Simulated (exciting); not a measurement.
Li2ZrN2, space group P-3m1, N K edge of atom 2, with 3 Li at 2.08 Å, 1 Li at 2.14 Å and 3 Zr at 2.25 Å (7-fold, site symmetry 3m); the tensor is averaged over the atoms equivalent by symmetry. Method: exciting, all-electron LAPW+lo, LDA, exchange and screened direct term (singlet BSE), 5×5×2 shifted k points, 25 conduction bands, |G+q| up to 3 bohr⁻¹, full RPA screening with nempty = 47, Lorentzian half width 0.45 eV.

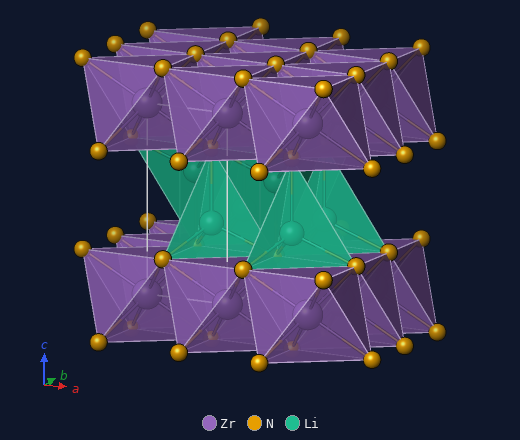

The structure (zirconium purple, nitrogen orange, lithium teal). 2×2×1 cells are drawn. Some periodic images of atoms are drawn too.

```xyz
5
Lattice="3.2783 0.0000 0.0000 -1.6392 2.8391 0.0000 0.0000 0.0000 5.4338" Properties=species:S:1:pos:R:3 pbc="T T T"
Zr    0.0000    0.0000    0.0000
N     0.0000    1.8927    1.2123
N     1.6392    0.9464    4.2215
Li    0.0000    1.8927    3.3495
Li    1.6392    0.9464    2.0843
```

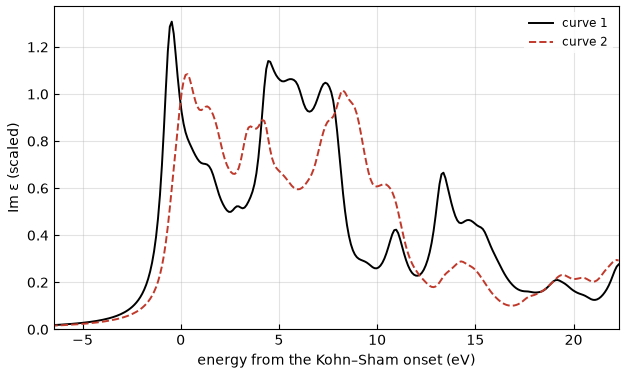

Energy from the Kohn–Sham onset, core level to the lowest empty state found on the meshes used; scaled to the maximum of the polarisation mean.

The curves are the diagonal elements of Im ε for ε ∥ c and ⊥ c. Which is which?

Curve 1: ε ∥ c, maxima -0.5 eV (1.31), 4.5 eV (1.14) and 7.4 eV (1.05); 3 lower ones aren't listed. Curve 2: ε ⊥ c, maxima 0.3 eV (1.08), 1.3 eV (0.95) and 8.3 eV (1.02); 3 lower ones aren't listed. A K edge probes the empty p states along ε, which follow the bonds' lengths and directions.

Wall times in the study that this comes from, which may hold more runs than are used here (exciting, LDA, LAPW, Li2ZrN2, 5 atoms), all on 2 MPI ranks of Arm Neoverse V1, shared host:

| run | k-mesh | empty bands | runs | wall time |
| --- | --- | --- | --- | --- |
| SCF | 5×5×3 | – | 2 | 32 to 34 s each |
| core-level BSE | 5×5×2 | 25 | 1 | 12 min |

Each time is that of one step. Some steps read the files of earlier runs, which need not all be listed here.

[Banner, clock and machine lines of the logs are left out without a mark of their own.]

[Logs are printed without paths, hosts, clocks, repeated set-up lines and the standing remarks that a program may print on its own settings, such as how far it seeks lower states.]

[Hosts, paths, dates, database ids (printed as entryN), source tags and the programs' standing remarks are cut or masked in the printed files.]
